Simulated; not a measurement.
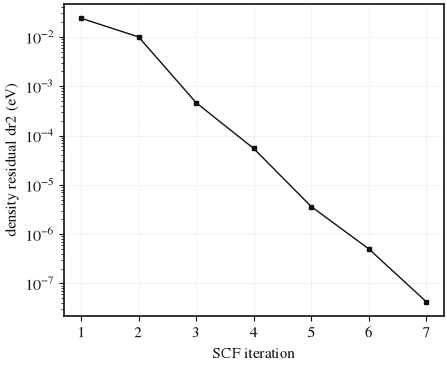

The plot shows the SCF iterations of a calculation: density residual dr2. The starting density is a sum of atomic densities corrected by a trained network.

TePt (4 atoms in the cell), run with an electronic-structure code.

```
crystal:
  lattice:
    - [1.9610460792, 1.1322104818, 6.3116234238]
    - [-1.9610460792, 1.1322104818, 6.3116234238]
    - [0.0, -2.2644209633, 6.3116234238]
  atoms:
    - { symbol: Te, position: [0.6038575501, 0.6038575501, 0.6038575501] }
    - { symbol: Te, position: [0.3961424499, 0.3961424499, 0.3961424499] }
    - { symbol: Pt, position: [0.8715428594, 0.8715428594, 0.8715428594] }
    - { symbol: Pt, position: [0.1284571406, 0.1284571406, 0.1284571406] }
basis:
  ecutwfc: 420
kpoints:
  mp_grid: { grid: [12, 12, 12] }
hamiltonian:
  xc: pbe
  dispersion: d3bj
scf:
  occupations: { method: methfessel_paxton, width: 1.0 }
  max_iter: 50
output:
  forces: true
  eigenvalues: true
  stress: true
```

Command:
```bash
dft run input.yaml --threads 1 --pin off --max-ram 2560MiB --backend cpu --events-out ev --progress --plain --runs-dir out
```

Did the calculation converge?

Answer. Converged, in 7 iterations. The residual falls at every step. From the first spectrum the program read the system as a metal and chose the Kerker preconditioner.

Is anything amiss with this input?

Answer. The input holds a fault (a smearing of electronvolts). The SCF closed all the same, which doesn't make the results meaningful for the real system.

Timing: the run behind this (4 atoms in its input) took 26 s of wall time on one thread (processor not recorded). The program was a development build.
